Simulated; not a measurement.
Single-point calculation, with input and output: CrAgO₂

- system: CrAgO₂ (R-3m, 4 atoms in the cell)
- method: DFT PBE, scalar-relativistic, plane waves, PAW, spin-polarised

The structure derives from an entry of the Crystallography Open Database. It belongs to a series of runs on one base structure; here: structure reported for this formula (R-3m, No. 166). Figures and captions count atoms from 1; the log counts them from 0 in places.

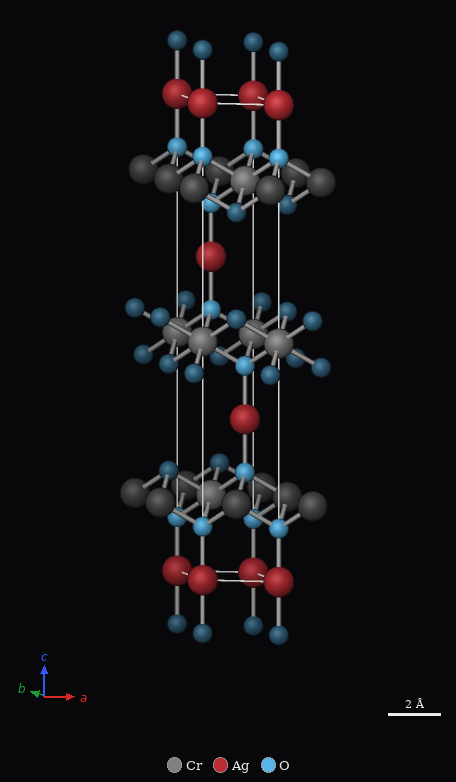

*The structure (ball-and-stick view of the cell 3 times as large as that of the calculation, set on its symmetry axes, seen slightly off an axis; neighbours outside the cell are drawn fainter). An atom can appear more than once, as a periodic image.*

Near neighbours in the periodic cell (some may lie outside the picture): Cr has 6 O at 2.00 Å; Ag has 2 O at 2.07 Å; O has 1 Ag at 2.07 Å and 3 Cr at 2.00 Å.

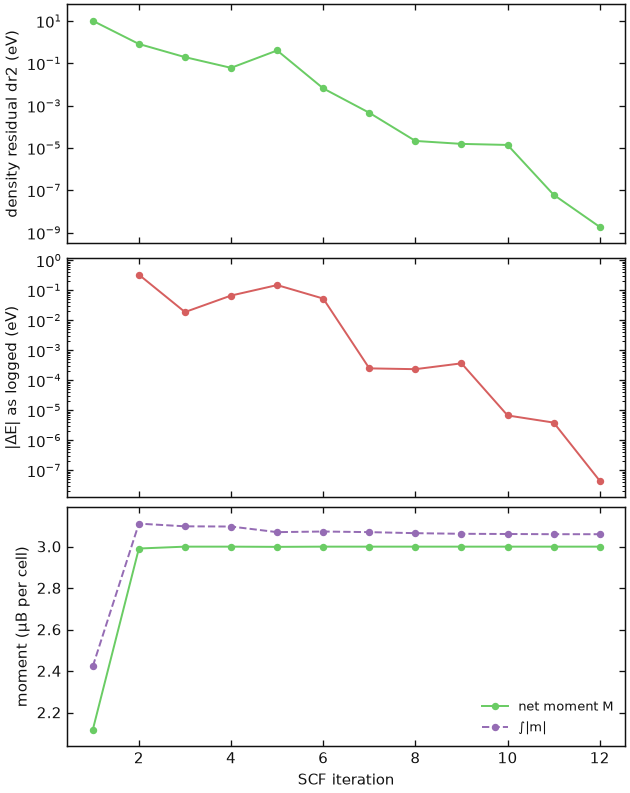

*Convergence of the self-consistent field: density residual dr2, size of the energy change and magnetic moment against the SCF iteration.*

The residual comes down, with one marked jump up, by a factor of about 7, at step 5. The net moment goes from 2.1 to 3.0 μB per cell.

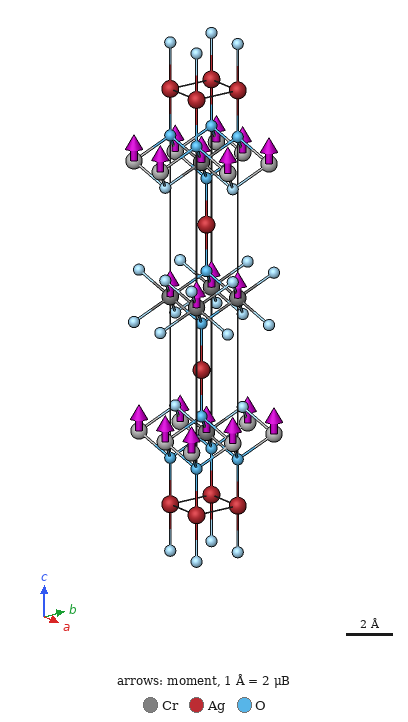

*Magnetic moments of the sites as pink arrows (ball-and-stick view of the cell 3 times as large as that of the calculation, set on its symmetry axes, seen slightly off an axis; neighbours outside the cell are drawn fainter); small moments hardly show. The run is collinear, so the axis drawn is arbitrary.*

Site moments: Cr1 (2.40 μB). They are counted near the atoms and needn't add up to the moment of the cell. Atoms are counted from 1 in the order of the input.

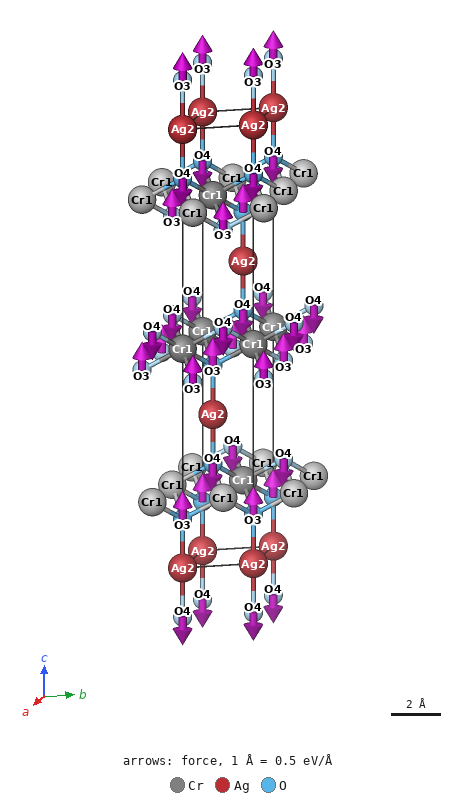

*Forces on the atoms as pink arrows (ball-and-stick view of the cell 3 times as large as that of the calculation, set on its symmetry axes, seen slightly off an axis; neighbours outside the cell are drawn fainter; atoms are numbered from 1 in the order of the input).*

The largest act on O3, O4 (0.60 eV/Å). The geometry is not a stationary point of this energy.

These pictures come from the run below.

The input:
```yaml
crystal:
  lattice:
    - [1.4925009028, 0.861695798, 6.17]
    - [-1.4925009028, 0.861695798, 6.17]
    - [0.0, -1.723391596, 6.17]
  atoms:
    - { symbol: Cr, position: [0.5, 0.5, 0.5], spin: 3.0 }
    - { symbol: Ag, position: [0.0, 0.0, 0.0] }
    - { symbol: O, position: [0.1119, 0.1119, 0.1119] }
    - { symbol: O, position: [0.8881, 0.8881, 0.8881] }
basis:
  ecutwfc: 420
kpoints:
  mp_grid: { grid: [6, 6, 6] }
hamiltonian:
  xc: pbe
scf:
  occupations: { method: gaussian, width: 0.1 }
  lower_state_search: "off"
output:
  forces: true
  stress: true
  eigenvalues: true
  populations: true
magnetization:
  spin_polarized: true
```

Launch command:
```bash
dft run input.yaml --threads 1 --pin off --max-ram 2560MiB --backend cpu --events-out ev --progress --plain --runs-dir out
```

What the program printed:
```
basis.fft_grid_basis auto: the FFT boxes are laid along the combinations [[1, 0, -1], [0, 1, -1], [0, 0, 1]] of the cell's own vectors, 2.985, 2.985 and 6.406 Å long. The dense box has 20×20×45 points. Along the cell's own vectors, as sized, it would have 45×45×45, 5.06 times as many. Of the 12 symmetry operations that the crystal satisfies within crystal.symmetry.tolerance (time reversal apart; of a slab, those that keep its plane) the dense box along the cell's own vectors carries 12, and the one as laid loses 8 of those. basis.fft_grid_basis: typed keeps the cell's own vectors: state it where this run's energies or levels are differenced outside the engine with another run's, or held beside a run that keeps those vectors.
Engine: dft, aarch64-unknown-linux-gnu
Pseudopotentials: kind: paw
Pseudopotential: Cr, paw, valence charge 14, recommended cutoff 420 eV (normal), Cr.paw
Pseudopotential: Ag, paw, valence charge 19, recommended cutoff 420 eV (normal), Ag.paw
Pseudopotential: O, paw, valence charge 6, recommended cutoff 420 eV (normal), O.paw
Functional definition: PBE
  parameter kappa = 0.804
  parameter beta = 0.06672455060314922
  exchange = pbe_x(kappa = kappa, mu = beta*pi^2/3)
  correlation = pbe_c(beta = beta)
Crystal: 4 atoms, lattice volume = 47.611 Å³
Basis set: ecut = 420 eV, 915 PW (Γ), FFT grids on a1−a3, a2−a3, a3, exchange–correlation on 40×40×90 points (8 copies of the dense FFT grid, shifted against one another)
Bands: 29, of which v1, the nominal top of the filled ones, is band 23 counted from 1 (22 counted from 0)
Symmetry: 12 space group operations
Space group: R-3m (ITA 166), of the structure as read, at distance tolerance 3.6e-5 Å
Magnetic group: BNS 166.97 (UNI 1327), of the structure as read, at distance tolerance 3.6e-5 Å
k-points: 32 of 216
Non-local potential: Cr, projectors of the file, l = 0: 3, l = 1: 2, l = 2: 3, l = 3: 1
Non-local potential: Ag, projectors of the file, l = 0: 3, l = 1: 2, l = 2: 2, l = 3: 1
Non-local potential: O, projectors of the file, l = 0: 2, l = 1: 2, l = 2: 1
PAW form: soft (Blöchl's): semilocal exchange-correlation on the pseudo side does not see the compensation charge
PAW one-centre angular grid: Cr, 590 points (default); XC on 64 Gauss nodes
PAW one-centre angular grid: Ag, 590 points (default); XC on 64 Gauss nodes
PAW one-centre angular grid: O, 110 points (default); XC on 64 Gauss nodes
Initial density: superposition of atomic densities (chi_scale 0.1, normalization cell, long waves kept (reshape's long-wave potential 0.55 eV rms))
Starting moments: Σ|m| = 3 μB on 1 of 4 sites
Initial wavefunctions: pseudopotential atomic-orbital guess
Functional: x = pbe(κ = 0.804, μ = 0.2195149727645171), c = pbe(β = 0.06672455060314922)
SCF iter   1: F=—  HF=-12103.698182 eV  |F-HF|=—  |Δ(HF+E_count)|=         —  Δρ=6.89e-2 (↑6.89e-2 ↓4.15e-2)  dr2=1.02e1  dr2_m=2.39e-1  M=2.117 μB ∫|m|=2.423 μB  β_m=0.30  ethr=3.10e-3  ⟨swp⟩=4.7  Hψ=6259  notcnv=0
preconditioner: auto → Kerker (q_TF=auto, 2.703 Å⁻¹)  [metal: Δε(μ)=0.008 eV  Ē_g=11.023 eV  σ=0.100 eV  W_gap=0.05  n_scr=16 (ndim 8)  ℏωp=29.0 eV  f_vac=0.000  D(μ)=5.12/eV (n_scr^D=68)]
spin=Collinear: Kerker preconditioning applied to the charge; magnetization (m = ρ↑ − ρ↓) channel mixes plain (no charge-response kernel on spin).
SCF iter   2: F=—  HF=-12103.366934 eV  |F-HF|=—  |Δ(HF+E_count)|=   3.31e-1  Δρ=4.41e-2 (↑4.41e-2 ↓2.58e-2)  dr2=8.20e-1  dr2_m=3.11e-1  M=2.991 μB ∫|m|=3.111 μB  β_m=0.30  ethr=3.10e-3  ⟨swp⟩=2.6  Hψ=3795  notcnv=0  defer=61
preconditioner: auto → none  [insulator: Δε(μ)=0.313 eV  Ē_g=10.476 eV  σ=0.100 eV  W_gap=0.93  n_scr=16 (ndim 8)  ℏωp=29.0 eV  f_vac=0.000  D(μ)=0.15/eV (n_scr^D=0)  ε∞_Penn≈8.7]
SCF iter   3: F=—  HF=-12103.348154 eV  |F-HF|=—  |Δ(HF+E_count)|=   1.88e-2  Δρ=2.63e-2 (↑2.63e-2 ↓2.08e-2)  dr2=1.96e-1  dr2_m=1.58e-1  M=3.000 μB ∫|m|=3.098 μB  β_m=0.30  ethr=1.82e-3  ⟨swp⟩=2.4  Hψ=3084  notcnv=0  defer=72
Mixer restart at iter 3: flushing history
spin-set hold released at iteration 3 (the charge has settled, or the pull on large starting moments outlasts its swing): the magnetisation degrees of freedom join the quasi-Newton model from the next iteration; the mixer history was flushed
SCF iter   4: F=—  HF=-12103.414805 eV  |F-HF|=—  |Δ(HF+E_count)|=   6.67e-2  Δρ=2.13e-2 (↑2.13e-2 ↓1.25e-2)  dr2=6.11e-2  dr2_m=9.13e-2  M=3.000 μB ∫|m|=3.097 μB  β_m=0.50  ethr=4.36e-4  ⟨swp⟩=2.0  Hψ=2677  notcnv=0  defer=76
SCF iter   5: F=—  HF=-12103.563977 eV  |F-HF|=—  |Δ(HF+E_count)|=   1.49e-1  Δρ=1.51e-2 (↑1.51e-2 ↓1.34e-2)  dr2=4.05e-1  dr2_m=7.57e-3  M=2.999 μB ∫|m|=3.070 μB  β_m=0.40  ethr=1.36e-4  ⟨swp⟩=2.0  Hψ=3599  notcnv=0  defer=76
SCF iter   6: F=—  HF=-12103.511050 eV  |F-HF|=—  |Δ(HF+E_count)|=   5.29e-2  Δρ=2.69e-3 (↑2.69e-3 ↓1.83e-3)  dr2=6.53e-3  dr2_m=1.49e-3  M=3.000 μB ∫|m|=3.073 μB  β_m=0.37  ethr=1.36e-4  ⟨swp⟩=2.0  Hψ=3590  notcnv=0  defer=76
SCF iter   7: F=—  HF=-12103.511300 eV  |F-HF|=—  |Δ(HF+E_count)|=   2.50e-4  Δρ=1.26e-3 (↑9.88e-4 ↓1.26e-3)  dr2=4.59e-4  dr2_m=3.61e-4  M=3.000 μB ∫|m|=3.070 μB  β_m=0.47  ethr=1.45e-5  ⟨swp⟩=2.1  Hψ=2593  notcnv=0  defer=78
SCF iter   8: F=—  HF=-12103.511536 eV  |F-HF|=—  |Δ(HF+E_count)|=   2.35e-4  Δρ=4.76e-4 (↑3.70e-4 ↓4.76e-4)  dr2=2.15e-5  dr2_m=7.37e-5  M=3.000 μB ∫|m|=3.065 μB  β_m=0.72  ethr=1.02e-6  ⟨swp⟩=2.0  Hψ=3190  notcnv=0  defer=79
SCF iter   9: F=—  HF=-12103.511904 eV  |F-HF|=—  |Δ(HF+E_count)|=   3.68e-4  Δρ=2.02e-4 (↑2.02e-4 ↓1.56e-4)  dr2=1.56e-5  dr2_m=1.07e-5  M=3.000 μB ∫|m|=3.062 μB  β_m=0.81  ethr=4.77e-8  ⟨swp⟩=2.0  Hψ=3153  notcnv=0  defer=79
SCF iter  10: F=—  HF=-12103.511910 eV  |F-HF|=—  |Δ(HF+E_count)|=   6.75e-6  Δρ=1.13e-4 (↑1.13e-4 ↓7.78e-5)  dr2=1.39e-5  dr2_m=3.57e-7  M=3.000 μB ∫|m|=3.061 μB  β_m=0.64  ethr=3.48e-8  ⟨swp⟩=2.0  Hψ=3208  notcnv=0  defer=79
SCF iter  11: F=—  HF=-12103.511906 eV  |F-HF|=—  |Δ(HF+E_count)|=   3.90e-6  Δρ=1.51e-5 (↑1.33e-5 ↓1.51e-5)  dr2=6.13e-8  dr2_m=6.74e-8  M=3.000 μB ∫|m|=3.060 μB  β_m=0.74  ethr=3.08e-8  ⟨swp⟩=2.0  Hψ=2844  notcnv=0  defer=79
SCF iter  12: F=-12103.511906 eV  HF=-12103.511906 eV  |F-HF|=1.93e-10  |Δ(HF+E_count)|=   4.48e-8  Δρ=2.40e-6 (↑1.48e-6 ↓2.40e-6)  dr2=1.86e-9  dr2_m=1.08e-9  M=3.000 μB ∫|m|=3.060 μB  ethr=1.36e-10  ⟨swp⟩=7.0  Hψ=7172  notcnv=0
SCF 1 converged in 12 iterations: F = -12103.511906 eV  dr2 = 1.86e-9
  greatest PAW one-centre occupation: 1.000 electrons in one spin orbital (limit 2), on the Ag atom at site 1 (counted from 0), in its partial waves of l = 0
SCF converged after 12 iterations
Magnetization: 3.0000 μB (24.0000 up, 21.0000 down)
Absolute magnetization: 3.0616 μB (∫|ρ↑−ρ↓|, with the PAW one-centre terms)
Spin contamination: 0.0197 ħ² per cell (⟨S²⟩ above its minimum at these occupations)
Per-site moments (μB) at R_I (Å): [(2.401137661468458, 0.824765783646912), (0.015261639152023684, 0.854398462499999), (0.0071796165351311675, 0.824765783646912), (0.007179616535131223, 0.8247657836469126)]
Free energy (F): -12103.511906 eV
Harris-Foulkes:  -12103.511906 eV  (|F-HF|=1.93e-10)
Internal energy: -12103.511906 eV  (E = F + TS)
E sigma→0 (E₀):  -12103.511906 eV
Entropy (-TS):   -0.000000 eV (-0.000 meV/atom)
Fermi energy:    13.323058 eV
--- Per-component energies (eV) ---
  E_band       = -506.957618
  E_kinetic    = 1217.874629
  E_local      = -4610.021888  (includes V_loc(G=0)·N_el)
  E_nonlocal   = 258.429767
  E_hartree    = 1974.244300
  E_xc         = -470.190208
  E_vxc        = -598.788494  (∫ρ·V_xc dr)
  E_paw        = -5414.588199  (= ΣΔE_a)
  E_vpaw       = -722.947208  (= ΣTr[D̂ρ^β])
  E_aug_tail   = 0.005497  (compensation charges beyond the density's cutoff)
  E_ewald      = -5059.265804
  E_smearing   = -0.000000  (= −TS)
  E_closure    = 0.000000  (closes the sum)
  Σ components = -12103.511906   (vs F -12103.511906, Δ=0.00e0)
--- Forces (eV/Å), atoms counted from 1 ---
  atom   1  Cr    -0.00000000     0.00000000     0.00000000
  atom   2  Ag     0.00000000     0.00000000     0.00000000
  atom   3  O      0.00000000     0.00000000     0.59941301
  atom   4  O      0.00000000    -0.00000000    -0.59941301
  max |Σ_I F_I| component: 2.63e-31 eV/Å
--- Stress (GPa, compression-positive) ---
        3.204891       0.000000       0.000000
        0.000000       3.204891       0.000000
        0.000000       0.000000       6.357943
  P = ⅓ Tr σ = 4.2559 GPa (42.559 kbar)
--- Band table (eV; the first three rows and the last of 64) ---
  k-point 0 ↑: bands = ["-78.7972", "-59.9207", "-42.3331", "-42.2269", "-42.2269", "-31.2737", "-31.1993", "-31.1993", "-6.9953", "-5.5202", "4.9540", "7.2386", "7.3285", "7.3285", "8.6288", "8.6288", "9.1557", "9.6123", "9.6123", "10.3762", "10.3762", "11.8550", "11.8550", "12.0056", "14.4668", "15.9126", "15.9126", "18.5914", "20.9468"]
  k-point 1 ↑: bands = ["-78.7955", "-59.9159", "-42.3307", "-42.2479", "-42.2322", "-31.2658", "-31.2439", "-31.2092", "-6.7366", "-5.5499", "5.2709", "6.7661", "7.4902", "7.6654", "8.4749", "8.9354", "9.0444", "9.4222", "9.4386", "9.8290", "9.9734", "12.0685", "12.2009", "12.3381", "14.7382", "15.3763", "15.7910", "19.6805", "21.6797"]
  k-point 2 ↑: bands = ["-78.7920", "-59.9062", "-42.3260", "-42.2899", "-42.2430", "-31.3326", "-31.2494", "-31.2288", "-6.1700", "-5.6257", "5.8880", "6.2512", "7.2814", "7.7525", "7.8088", "8.5688", "8.7243", "9.6491", "9.7320", "10.0795", "10.3563", "12.0946", "12.6087", "12.6294", "14.8307", "15.3560", "15.7002", "21.3933", "21.5948"]
  k-point 31 ↓: bands = ["-78.7857", "-56.9582", "-42.3169", "-42.2165", "-42.2165", "-28.3208", "-28.3183", "-28.3183", "-6.7835", "-5.6575", "6.5857", "7.0769", "7.4724", "8.0316", "8.0316", "8.6512", "8.6512", "8.9088", "8.9088", "11.0548", "11.0548", "14.9307", "14.9307", "15.4106", "15.7361", "17.0917", "17.0917", "17.6931", "21.9238"]
--- Löwdin populations: 4 sites ---
  site symbol       q [e]    m [muB]
     0     Cr     12.7986     2.8400
     1     Ag     18.4632     0.0711
     2      O      6.7768     0.0200
     3      O      6.7768     0.0200
  spilling = 0.004102 (of n_electrons = 45.000000)
```

File populations.tsv:
```
# site	symbol	l	j	q_up	q_dn
# orbitals = lowdin
# n_electrons = 45.000000
# spilling = 0.004102
0	Cr	0_3S	-	0.995860	0.995830
0	Cr	0_4S	-	0.213799	0.179498
0	Cr	1_3P	-	2.995940	2.996128
0	Cr	2_3D	-	3.613657	0.807840
1	Ag	0_4S	-	0.996131	0.996002
1	Ag	0_5S	-	0.403231	0.338823
1	Ag	1_4P	-	2.997963	2.997880
1	Ag	2_4D	-	4.869825	4.863345
2	O	0_2S	-	0.885847	0.882327
2	O	1_2P	-	2.512559	2.496088
3	O	0_2S	-	0.885847	0.882327
3	O	1_2P	-	2.512559	2.496088
```

Key numbers:

- outcome: converged
- space group (tolerance 0.01 Å): R-3m (166)
- electrons treated: 45
- free energy: −12103.5119 eV
- Fermi energy: 13.323 eV
- gap on the k-point mesh: 0.64 eV
- net moment of the cell: 3.00 μB
- integrated absolute moment: 3.06 μB
- pressure: 4.26 GPa
- largest force (length of the vector): 0.599 eV/Å
- hardware: 1 thread of Arm Neoverse V2, 24 GiB of memory available, shared host
- wall time: 6.2 s
- peak memory: 0.36 GiB

Remarks:

Semilocal DFT without U tends to delocalise the d electrons of such compounds and to underestimate the gap.
